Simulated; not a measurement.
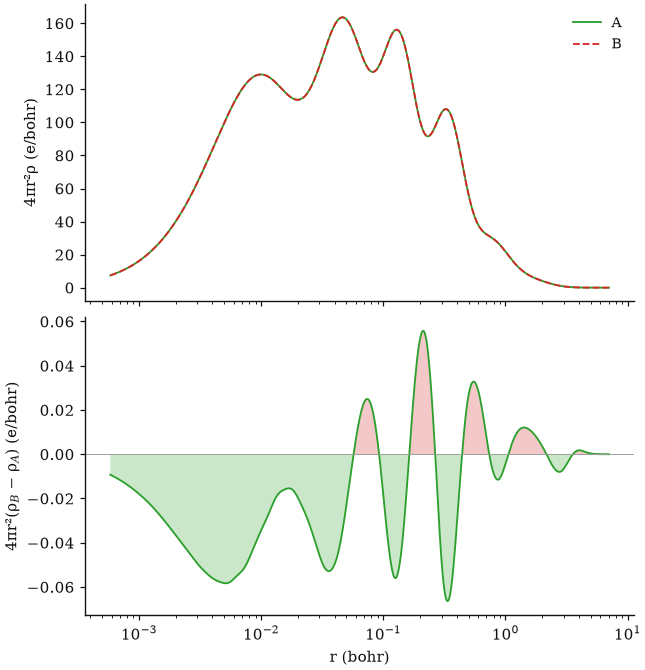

The Rn³⁺ ion in [Xe] 4f14 5d10 6s2 6p3 (6p1/2: 2, 6p3/2: 1) was computed by two methods: BP86; PBEsol. Both runs are Dirac and spherical. Computed with the in-house radial solver.

The plot shows both radial densities and the radial density of run B less that of run A; on the logarithmic r axis, areas aren't charges.

A is BP86 and B is PBEsol.

> Where does the charge move between the methods?

B holds 0.020 electrons more than A where the difference is positive (most at r = 0.21 bohr) and as many fewer where it is negative (most at r = 0.34 bohr), out of 83 electrons.

Cost: of two timed runs behind this, the shorter took 0.22 s of wall time and the longer 0.24 s, on one thread (processor not recorded).
